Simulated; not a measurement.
# Heat capacity of Ca from its phonons

Calcium (Ca), cubic, space group Fm3̄m (No. 225), with a = 5.454 Å. The phonons behind the curve were computed with PBEsol from force constants that density-functional perturbation theory gave on 4 × 4 × 4 wavevectors (a plane-wave cutoff of 420 eV and 16 × 16 × 16 k-points), at the computed lattice constants.

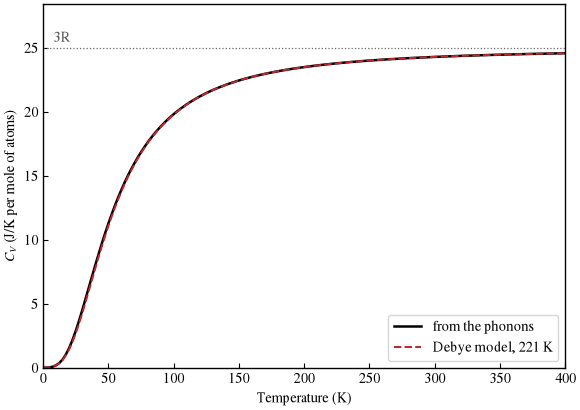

At 300 K the heat capacity is 24.3 J/K per mole of atoms, 97 % of the classical 3R = 24.9. It passes half of the classical value at 54 K. The highest phonon frequency is 171 cm⁻¹, which corresponds to 246 K: far below that temperature the stiffest modes are hardly excited. The dashed line is a Debye model with 221 K, taken from the second moment of the spectrum. It departs most near 35 K, where it is 0.3 J/K lower than the sum over the computed modes. All of this is harmonic, at constant volume.

Run time: 1.8 min on 4 threads of Arm Neoverse V2, shared host (DFPT phonons, PBEsol, Ca, 1 atom, k-mesh 16×16×16, cutoff 420 eV, q-mesh 4×4×4).
